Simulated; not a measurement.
# ZrVF6: unfolded bands, part 2 of 2

Aim: the bands of ZrVF6 unfolded onto the small cell's zone, to see what the superstructure does to them.

DFT, LDA+U, plane-wave PAW, default files, scalar-relativistic.

So far: Starting point; Unfolding onto the small cell.

### Step 2. Unfolding onto the small cell (continued)

Maxima picked by a test of local sharpness, so broad peaks and shoulders can be missing; peaks within 0.45 eV of a curve's cut are left out. Valence peaks, by row:

```
photon energy (eV)  binding energy (eV)  height (% of the maximum within 13 eV)  main shell  its share (%)
              21.2                5.895                                    90.4        F 2p          84.16
              21.2                4.945                                     100        F 2p          96.29
              21.2               0.1446                                   31.83        V 3d          78.68
               150                23.19                                   29.39        F 2s          96.48
               150                4.945                                     100        F 2p          98.21
               150              0.09456                                   45.98        V 3d           90.1
              1487                23.09                                   458.5        F 2s          85.35
              1487                5.995                                     100        F 2p          64.53
              1487                4.945                                   95.76        F 2p           88.3
              1487               0.1446                                   46.54        V 3d          78.29
              2984                23.04                                   887.5        F 2s          82.06
              2984                7.245                                   68.74        F 2p          32.66
              2984                6.045                                     100        F 2p          51.55
              2984                4.995                                   86.34        F 2p          79.49
              2984               0.1446                                   36.14        V 3d          66.97
              5415                23.04                                    1457        F 2s           80.7
              5415                7.245                                   83.69        F 2s           26.3
              5415                6.095                                     100        F 2p          39.52
              5415                5.045                                   79.41        F 2p           67.2
              5415               0.1446                                   28.72        V 3d          53.45
```

The intensity has structure finer than the step of the table below, so its rows give means over 2 eV, whole bins alone (the curve runs from -28.6 to 1.43 eV). Peaks (eV: height): Zr L-beta2 -23.7: 20.1, -6.5: 99.9; V L-alpha -0.2: 98.7; F K -5.0: 99.9.

Shapes are the site's partial DOS without matrix elements, which overweights lines from ligand s bands. Intensity against emission energy less the core level's binding energy, zero at the valence-band maximum; means over each step; values in % of the unpolarised maximum:

```
emission energy less the core level's binding energy (eV)  Zr L-beta2  V L-alpha    F K
                                                      -26        8.17      0.144  0.164
                                                      -24        18.1      0.521  0.149
                                                      -22        11.3      0.450  0.163
                                                      -20        4.61      0.121  0.169
                                                      -18        2.89     0.0665  0.219
                                                      -16        2.68     0.0613  0.310
                                                      -14        3.40     0.0758  0.484
                                                      -12        5.77      0.119  0.884
                                                      -10        14.7      0.274   2.29
                                                       -8        58.2       2.11   18.8
                                                       -6        84.4       7.36   73.0
                                                       -4        25.5       1.80   43.2
                                                       -2        9.23       1.79   3.03
                                                        0        9.07       39.5   2.15
```

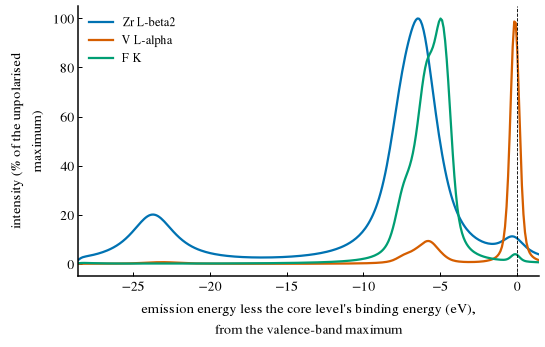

Intensity, plotted against emission energy less the core level's binding energy.

Sums over each group's atoms; left-over states aren't shared out by site. Site centres, by row:

```
group  element  shell  occupied states  centre of occupied part (eV)  centre up to the window's top (eV)
  Zr1       Zr     5s           0.3362                        -17.99                              -1.718
  Zr1       Zr     4p            5.819                        -27.78                              -27.78
  Zr1       Zr     4d            2.015                        -9.661                            -0.02879
   V2        V     4s           0.3092                        -15.35                              -1.029
   V2        V     3d            3.467                        -1.985                               2.476
   F3        F     2s            11.17                        -23.47                              -22.32
   F3        F     2p            33.43                        -5.721                              -5.334
```

Window up to 6.4 eV. Shell moments, by row:

```
element  shell  occupied states an atom  centre of occupied part (eV)  rms width of occupied part (eV)  centre up to the window's top (eV)  rms width up to the window's top (eV)
     Zr     5s                   0.3362                        -17.99                            8.035                              -1.718                                  11.34
     Zr     4p                    5.819                        -27.78                            1.968                              -27.78                                  1.968
     Zr    5p*                   0.2632                        -5.714                            1.001                               2.451                                  5.048
     Zr     4d                    2.015                        -9.661                            6.978                            -0.02879                                   6.86
      V     4s                   0.3092                        -15.35                            8.486                              -1.029                                  10.49
      V    4p*                   0.1653                        -9.306                            7.237                               2.675                                  6.618
      V     3d                    3.467                        -1.985                             4.28                               2.476                                   4.28
      F     2s                    1.862                        -23.47                            2.018                              -22.32                                  5.936
      F     2p                    5.572                        -5.721                            1.967                              -5.334                                  2.698
```

Shapes are the site's partial DOS without matrix elements, which overweights lines from ligand s bands. Emission peaks, by row:

```
      line  energy (eV)  height (%)
Zr L-beta2       -23.69        20.1
Zr L-beta2       -6.445         100
Zr L-beta2      -0.2946       11.23
 V L-alpha       -5.795       9.348
 V L-alpha      -0.1446         100
       F K       -4.945         100
```

Broadened DOS, unweighted empty DOS against E, zero at the valence-band maximum; read off at these points:

```
E (eV)  broadened DOS, unweighted empty DOS (states/eV/cell)
 2.000                                                5.8e-4
 2.250                                                0.0335
 2.500                                                 0.631
 2.750                                                  4.22
 3.000                                                  9.88
 3.030                                                  10.3
 3.250                                                  7.57
 3.500                                                  2.39
 3.750                                                  2.15
 4.000                                                  3.23
 4.030                                                  3.30
 4.250                                                  2.74
 4.500                                                  1.47
 4.750                                                  1.34
 5.000                                                  3.36
 5.250                                                  7.51
 5.330                                                  8.40
 5.500                                                  7.69
 5.750                                                  4.51
```

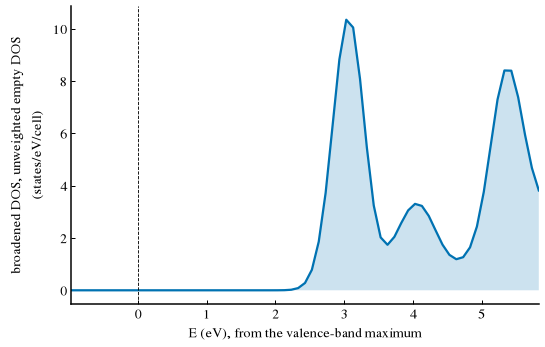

Broadened DOS, unweighted empty DOS, plotted against E.

The spectra weight each projected shell by its atomic cross section (Dirac–Hartree–Slater) and angular factor, for linear light with the analyser at 0° from the polarisation. Broadening, on top of any smearing of the DOS itself: a Gaussian of 0.45 eV and a Lorentzian of 0.05 eV plus 0.08 times the binding energy (full widths), Fermi edge at 300 K. Curves are cut 10 eV under the photon energy, above any shell that the free atom's threshold puts out of reach, or at the lower edge of the window: 11.2 eV at 21.2 eV, 28.6 eV at 150 eV, 28.6 eV at 1486.7 eV, 28.6 eV at 2984.3 eV and 28.6 eV at 5414.7 eV. A star in tables and legends marks shells that hold the states left over by the projection (0.3 % of the filled ones), a stand-in for orbitals that the files don't project on. Dipole terms alone, which is rough above 3 keV; no background, satellites or final-state effects.

How the area divides among the shells (%):

```
shell  21.2 eV  150 eV  1486.7 eV  2984.3 eV  5414.7 eV
Zr 4p      0.0     1.4       27.5       34.9       37.9
Zr 4d     11.9     0.7        3.3        2.0        1.1
 V 3d      6.2     8.0        1.2        0.4        0.2
 F 2s      0.0    25.7       58.3       57.7       57.4
 F 2p     81.8    64.1        9.0        3.9        1.9
```

States with weight above 0.08 nearest the zero at Γ of the zone, within the window kept, -8.0 to 7.5 eV (levels that the program groups as degenerate share a row):

```
E (eV)  weight, total  spin
 -4.88           2.96    up
 -4.86           2.98    up
 -4.86           2.96  down
 -4.84           2.98  down
 -0.41           2.15    up
  2.77           2.19  down
  3.20           0.99    up
  3.21           0.88    up
  3.33           0.99  down
  3.65           1.57    up
```

States with weight above 0.08 nearest the zero at R of the zone, within the window kept, -8.0 to 7.5 eV (levels that the program groups as degenerate share a row):

```
E (eV)  weight, total  spin
 -6.74           2.96    up
 -6.53           2.93  down
 -4.28           2.98    up
 -4.26           2.98  down
 -0.41           0.85    up
  2.77           0.81  down
  3.21           2.12    up
  3.65           0.42    up
  5.02           0.27  down
  5.56           2.20  down
```

At this level the gap is 2.77 eV on the path.

### Step 3. Outcome

```json
{"least gap of the main run, on its meshes and path": "2.77 eV", "valence top among the solved points": "0.00 eV, weight 0.50 at (0.00, 0.00, 0.50) of the small cell's zone", "conduction bottom among the solved points": "2.77 eV, weight 0.73 at (0.00, 0.00, 0.00) of the small cell's zone", "weight of the stored levels near the edges (6 eV each way at most) held by levels of under half a state": "10 %, in 8.0 levels a point", "strongest listed peak within 13 eV of the zero, at 1486.7 eV": "6.0 eV binding, mostly F 2p", "strongest listed peak within 13 eV of the zero, at 21.2 eV": "4.9 eV binding, mostly F 2p", "Zr 4d centre of the filled part": "-9.66 eV (2.0 states an atom)"}
```

What this shows: In ZrVF6, 68 % of the unfolded weight of the stored levels near the edges (6 eV each way at most) lies in levels of weight 0.8 or more, which follow one band of the small cell, and 10 % in levels under 0.5 (counting the strongest levels, 40 or so a point); close or degenerate levels can share a band's weight without a visible splitting, and the cell has a gap of 2.77 eV. At 21.2 eV the valence spectrum has its highest listed peaks within 10.8 eV at 0.1 eV (V 3d), 4.9 eV (F 2p) and 5.9 eV (F 2p). At 1486.7 eV the valence spectrum has its highest listed peaks within 13 eV at 0.1 eV (V 3d), 4.9 eV (F 2p) and 6.0 eV (F 2p), and the deeper F 2s line at 23.1 eV is higher still. The shell named is the one with most of the intensity, cross sections included, not always the one with most states there. The state is magnetic, reached from one typed start; no other magnetic start was tried. The metal moments are parallel here, while many such compounds order antiferromagnetically, which changes gaps and band edges. Semilocal Kohn–Sham gaps are too small. The small cell is a construct: the lattice that results if the sites told apart by the superstructure are taken as alike. No such crystal need exist. Point labels of the unfolded spectra are those of the small cell's ideal zone; band tables of other cells use their own zones, and a strained cell shifts the points a little. In an ordered cell, fractional weights come from the new period, which folds the small cell's bands onto each other and mixes them.

Cost of the run (SCF, states at listed k-points, bands and DOS, LDA+U, spin-polarised, ZrVF6, 8 atoms, k-mesh 6×6×6, cutoff 420 eV, dense mesh 8×8×8): 12 s of wall time on 4 threads of Intel Xeon Platinum 8559C (Emerald Rapids), shared host.

[Logs are printed without paths, hosts, clocks, repeated set-up lines and the standing remarks that a program may print on its own settings, such as how far it seeks lower states.]

[Hosts, paths, dates, database ids (printed as entryN), source tags and the programs' standing remarks are cut or masked in the printed files.]

[Maps of the electrostatic potential energy from the program leave out the sawtooth potential of an applied field or a dipole correction, so their vacuum need not be flat; work functions include it.]
